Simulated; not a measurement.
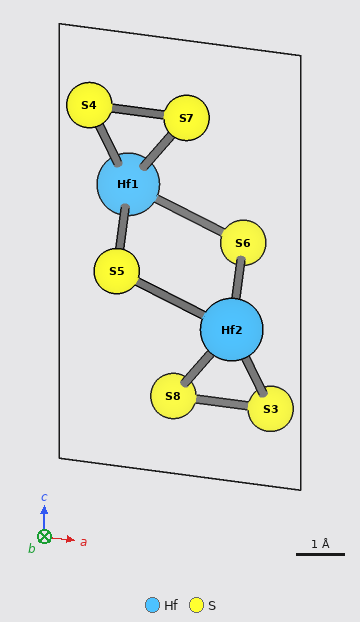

**Figure 1.** The structure (ball-and-stick view of the cell of the calculation, along the b axis; atoms are numbered from 1 in the order of the input).

# HfS₃ (charge −0.5): single-point calculation

The run: single-point calculation of HfS₃ (P2₁/m, 8 atoms in the cell, total charge −0.5). Method and program: DFT PBE, scalar-relativistic, plane waves, PAW, no spin polarisation.

The structure derives from a Materials Project entry. Figures and captions count atoms from 1; the log counts them from 0 in places.

What the program printed
```
Engine: dft, aarch64-unknown-linux-gnu
Pseudopotentials: kind: paw
Pseudopotential: Hf, paw, valence charge 26, recommended cutoff 420 eV (normal), Hf.paw
Pseudopotential: S, paw, valence charge 6, recommended cutoff 420 eV (normal), S.paw
Functional definition: PBE
  parameter kappa = 0.804
  parameter beta = 0.06672455060314922
  exchange = pbe_x(kappa = kappa, mu = beta*pi^2/3)
  correlation = pbe_c(beta = beta)
Crystal: 8 atoms, lattice volume = 167.943 Å³
Basis set: ecut = 500 eV, 4285 PW (Γ), exchange–correlation on 80×54×144 points (8 copies of the dense FFT grid, shifted against one another)
Bands: 54, of which v1, the nominal top of the filled ones, is band 44 counted from 1 (43 counted from 0)
Symmetry: 4 space group operations
Space group: P21/m (ITA 11), of the structure as read, at distance tolerance 5.5e-5 Å
k-points: 70 of 192
Non-local potential: Hf, projectors of the file, l = 0: 3, l = 1: 2, l = 2: 2, l = 3: 3
Non-local potential: S, projectors of the file, l = 0: 2, l = 1: 2, l = 2: 2
PAW form: soft (Blöchl's): semilocal exchange-correlation on the pseudo side does not see the compensation charge
PAW one-centre angular grid: Hf, 590 points (default); XC on 64 Gauss nodes
PAW one-centre angular grid: S, 110 points (default); XC on 64 Gauss nodes
Initial density: superposition of atomic densities (neutral atoms scaled as one to the charged cell's electrons: chi_scale 0, normalization atom), corrected by the library's trained network
Initial wavefunctions: pseudopotential atomic-orbital guess
Functional: x = pbe(κ = 0.804, μ = 0.2195149727645171), c = pbe(β = 0.06672455060314922)
SCF iter   1: F=—  HF=-36860.287796 eV  |F-HF|=—  |Δ(HF+E_count)|=         —  Δρ=2.73e-2  dr2=4.46e0  ethr=1.77e-3  ⟨swp⟩=6.1  Hψ=14709  notcnv=0  defer=14
preconditioner: auto → LDOS  [metal: Δε(μ)=0.001 eV  Ē_g=11.192 eV  σ=0.050 eV  W_gap=0.02  n_scr=40 (ndim 8)  ℏωp=24.4 eV  f_vac=0.067  D(μ)=3.75/eV (n_scr^D=20)  β→1.0]
SCF iter   2: F=—  HF=-36860.149529 eV  |F-HF|=—  |Δ(HF+E_count)|=   1.38e-1  Δρ=2.81e-2  dr2=3.43e0  ethr=1.77e-3  ⟨swp⟩=3.9  Hψ=8712  notcnv=0  defer=207
SCF iter   3: F=—  HF=-36859.430262 eV  |F-HF|=—  |Δ(HF+E_count)|=   7.19e-1  Δρ=4.39e-3  dr2=5.09e-2  ethr=1.77e-3  ⟨swp⟩=3.1  Hψ=7454  notcnv=0  defer=207
SCF iter   4: F=—  HF=-36859.429072 eV  |F-HF|=—  |Δ(HF+E_count)|=   1.19e-3  Δρ=1.52e-3  dr2=5.41e-3  ethr=5.75e-5  ⟨swp⟩=2.2  Hψ=5518  notcnv=0  defer=200
SCF iter   5: F=—  HF=-36859.429175 eV  |F-HF|=—  |Δ(HF+E_count)|=   1.03e-4  Δρ=4.51e-4  dr2=4.99e-4  ethr=6.12e-6  ⟨swp⟩=2.0  Hψ=6297  notcnv=0  defer=200
SCF iter   6: F=—  HF=-36859.429004 eV  |F-HF|=—  |Δ(HF+E_count)|=   1.71e-4  Δρ=1.49e-4  dr2=8.01e-5  ethr=5.64e-7  ⟨swp⟩=2.0  Hψ=6685  notcnv=0  defer=130
automatic band count: iteration 6 solves 53 bands in place of 54: the levels show a gap, and the empty bands left out lie too high to hold charge; the band table lists the bands solved (type scf.n_extra_bands for more)
SCF iter   7: F=—  HF=-36859.429074 eV  |F-HF|=—  |Δ(HF+E_count)|=   7.07e-5  Δρ=4.63e-5  dr2=2.84e-6  ethr=9.06e-8  ⟨swp⟩=2.2  Hψ=5220  notcnv=0  defer=130
SCF iter   8: F=—  HF=-36859.429079 eV  |F-HF|=—  |Δ(HF+E_count)|=   4.62e-6  Δρ=1.26e-5  dr2=2.31e-7  ethr=3.21e-9  ⟨swp⟩=2.0  Hψ=6466  notcnv=0  defer=130
SCF iter   9: F=-36859.429079 eV  HF=-36859.429079 eV  |F-HF|=5.22e-9  |Δ(HF+E_count)|=   2.92e-7  Δρ=3.56e-6  dr2=2.85e-8  ethr=1.13e-10  ⟨swp⟩=10.5  Hψ=16605  notcnv=0
SCF 1 converged in 9 iterations: F = -36859.429079 eV  dr2 = 2.85e-8
  greatest PAW one-centre occupation: 0.998 electrons in one spin orbital (limit 2), on the Hf atom at site 1 (counted from 0), in its partial waves of l = 0
SCF converged after 9 iterations
Free energy (F): -36859.429079 eV
Harris-Foulkes:  -36859.429079 eV  (|F-HF|=5.22e-9)
Internal energy: -36859.426889 eV  (E = F + TS)
E sigma→0 (E₀):  -36859.427984 eV
Entropy (-TS):   -0.002190 eV (-0.274 meV/atom)
Fermi energy:    10.470960 eV
--- Per-component energies (eV) ---
  E_band       = -392.187297
  E_kinetic    = 1496.026700
  E_local      = -18179.630184  (includes V_loc(G=0)·N_el)
  E_nonlocal   = -2315.321803
  E_hartree    = 8425.877782
  E_xc         = -1188.944301
  E_vxc        = -1065.341790  (∫ρ·V_xc dr)
  E_paw        = -17455.713707  (= ΣΔE_a)
  E_vpaw       = 2820.313092  (= ΣTr[D̂ρ^β])
  E_aug_tail   = 0.000004  (compensation charges beyond the density's cutoff)
  E_ewald      = -7641.721380
  E_smearing   = -0.002190  (= −TS)
  E_closure    = 0.000000  (closes the sum)
  E_deformation_potential = -7.765058  (in the stress; not in F)
  Σ components = -36859.429079   (vs F -36859.429079, Δ=0.00e0)
--- Forces (eV/Å), atoms counted from 1 ---
  atom   1  Hf     0.00257975     0.00000000    -0.11980466
  atom   2  Hf    -0.00257975    -0.00000000     0.11980466
  atom   3  S      1.02994941     0.00000000    -0.11733006
  atom   4  S     -1.02994941    -0.00000000     0.11733006
  atom   5  S      0.00734465    -0.00000000    -0.11749321
  atom   6  S     -0.00734465     0.00000000     0.11749321
  atom   7  S      1.00624562     0.00000000     0.11448850
  atom   8  S     -1.00624562    -0.00000000    -0.11448850
  max |Σ_I F_I| component: 2.78e-17 eV/Å
--- Stress (GPa, compression-positive) ---
        3.147923       0.000000       0.069859
        0.000000      -0.197701      -0.000000
        0.069859      -0.000000       1.530597
  P = ⅓ Tr σ = 1.4936 GPa (14.936 kbar)
--- Band table (eV; the first three rows and the last of 70) ---
  k-point 0: bands = ["-52.8080", "-52.8073", "-21.5632", "-21.5353", "-21.4595", "-21.4522", "-21.4371", "-21.4177", "-6.4065", "-6.1468", "-3.9821", "-2.9830", "-2.7778", "-2.7767", "-2.7735", "-2.7684", "-2.7674", "-2.7568", "-2.7557", "-2.7538", "-2.7510", "-2.7477", "-2.7471", "-2.7294", "-2.7287", "-2.4388", "-1.2793", "-1.2631", "2.9521", "3.2444", "3.8565", "4.1824", "4.3468", "5.2654", "5.4017", "6.3232", "6.7071", "7.6560", "8.1066", "8.2999", "8.3584", "8.4908", "8.6009", "8.7229", "9.9418", "10.6071", "12.5614", "12.6148", "12.8290", "13.1346", "13.3058", "13.4797", "13.4998"]
  k-point 1: bands = ["-52.8080", "-52.8073", "-21.5632", "-21.5353", "-21.4595", "-21.4522", "-21.4371", "-21.4177", "-6.3722", "-6.1886", "-3.9710", "-2.9832", "-2.7778", "-2.7767", "-2.7742", "-2.7685", "-2.7672", "-2.7561", "-2.7557", "-2.7538", "-2.7510", "-2.7471", "-2.7459", "-2.7294", "-2.7287", "-2.4392", "-1.2811", "-1.2613", "2.9892", "3.2495", "3.5177", "4.1848", "4.7300", "5.2756", "5.3848", "6.3873", "6.7270", "7.4672", "8.0378", "8.3623", "8.3700", "8.4864", "8.5784", "8.7039", "9.8991", "10.6532", "12.5493", "12.6222", "12.8645", "13.0609", "13.3432", "13.4110", "13.4768"]
  k-point 2: bands = ["-52.8080", "-52.8073", "-21.5632", "-21.5353", "-21.4595", "-21.4522", "-21.4371", "-21.4177", "-6.2932", "-6.2749", "-3.9599", "-2.9833", "-2.7778", "-2.7767", "-2.7748", "-2.7686", "-2.7672", "-2.7557", "-2.7556", "-2.7538", "-2.7510", "-2.7471", "-2.7439", "-2.7294", "-2.7287", "-2.4396", "-1.2827", "-1.2598", "3.1209", "3.1458", "3.3255", "4.1849", "4.9872", "5.2898", "5.3641", "6.5187", "6.7470", "7.1902", "8.0274", "8.3673", "8.3904", "8.4791", "8.5572", "8.6931", "9.8709", "10.6838", "12.5386", "12.6294", "12.9429", "12.9689", "13.3517", "13.3644", "13.4680"]
  k-point 69: bands = ["-52.8037", "-52.8037", "-21.6225", "-21.6225", "-21.5167", "-21.5167", "-21.4146", "-21.4146", "-5.7150", "-5.7150", "-3.0660", "-3.0660", "-2.8075", "-2.8075", "-2.7728", "-2.7728", "-2.7644", "-2.7644", "-2.7540", "-2.7540", "-2.7520", "-2.7520", "-2.7356", "-2.7356", "-2.5908", "-2.5908", "-1.7914", "-1.7914", "3.2346", "3.2346", "4.8250", "4.8250", "5.3990", "5.3990", "5.4970", "5.4970", "5.8675", "5.8675", "6.8058", "6.8058", "7.1939", "7.1939", "7.6787", "7.6787", "10.6265", "10.6265", "12.4159", "12.4159", "12.7860", "12.7860", "13.3138", "13.3138", "14.0431"]
--- Bader charges: 8 sites ---
  site symbol  charge [e]  shift [e]
     0     Hf      2.0018     0.0008
     1     Hf      2.0018     0.0008
     2      S     -0.5589     0.0002
     3      S     -0.5589     0.0002
     4      S     -1.1338     0.0004
     5      S     -1.1338     0.0004
     6      S     -0.5592     0.0002
     7      S     -0.5591     0.0002
  estimated error of the sums over rays = 6.3e-4 e
```

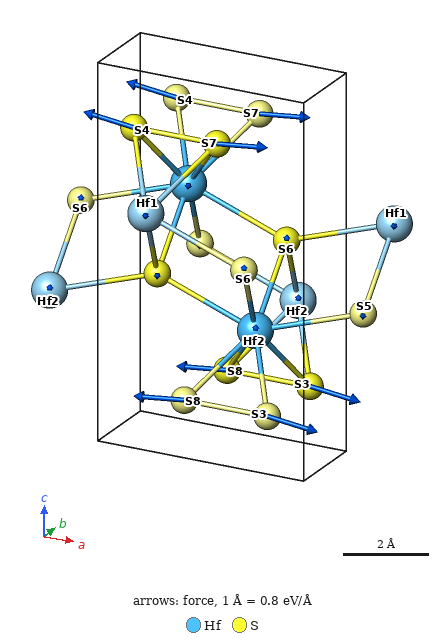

**Figure 2.** Forces on the atoms as blue arrows (ball-and-stick view of the cell of the calculation, seen slightly off an axis; neighbours outside the cell are drawn fainter; atoms are numbered from 1 in the order of the input). The largest act on S3, S4 (1.04 eV/Å); S7, S8 (1.01 eV/Å). The geometry is not a stationary point of this energy.

The run was set up as follows.

The input
```yaml
crystal:
  lattice:
    - [5.1340115123, 0.0, 0.0]
    - [0.0, 3.59888445, 0.0]
    - [-1.205881944, 0.0, 9.0894540011]
  atoms:
    - { symbol: Hf, position: [0.28558485, 0.75, 0.65135954] }
    - { symbol: Hf, position: [0.71441515, 0.25, 0.34864046] }
    - { symbol: S, position: [0.87572904, 0.75, 0.17818478] }
    - { symbol: S, position: [0.12427096, 0.25, 0.82181522] }
    - { symbol: S, position: [0.23770236, 0.25, 0.44809899] }
    - { symbol: S, position: [0.76229764, 0.75, 0.55190101] }
    - { symbol: S, position: [0.52715722, 0.25, 0.82195145] }
    - { symbol: S, position: [0.47284278, 0.75, 0.17804855] }
total_charge: -0.5
basis:
  ecutwfc: 500
  fft_grid_basis: typed
kpoints:
  mp_grid: { grid: [6, 8, 4] }
hamiltonian:
  xc: pbe
  pseudopotentials: { kind: paw }
scf:
  occupations: { method: gaussian, width: 0.05 }
output:
  forces: true
  stress: true
  eigenvalues: true
  bader: true
  write_density: true
  volumetric_format: npy
```

Launch command:
```bash
dft run input.yaml --threads 2 --pin off --max-ram 4096MiB --backend cpu --events-out ev --progress --plain --runs-dir out
```

Key numbers

```csv
quantity,value
outcome,converged
space group (tolerance 0.01 Å),P2₁/m (11)
electrons treated,88.500
free energy,−36859.4291 eV
Fermi energy,10.471 eV
gap on the k-point mesh,none (metallic)
pressure,1.49 GPa
largest force (length of the vector),1.037 eV/Å
hardware,"2 threads of Arm Neoverse N1, 98 GiB of memory available, shared host"
wall time,1.7 min (CPU time 3.3 min)
peak memory,0.84 GiB
```

Remarks

Spin–orbit coupling is left out, which matters for Hf.
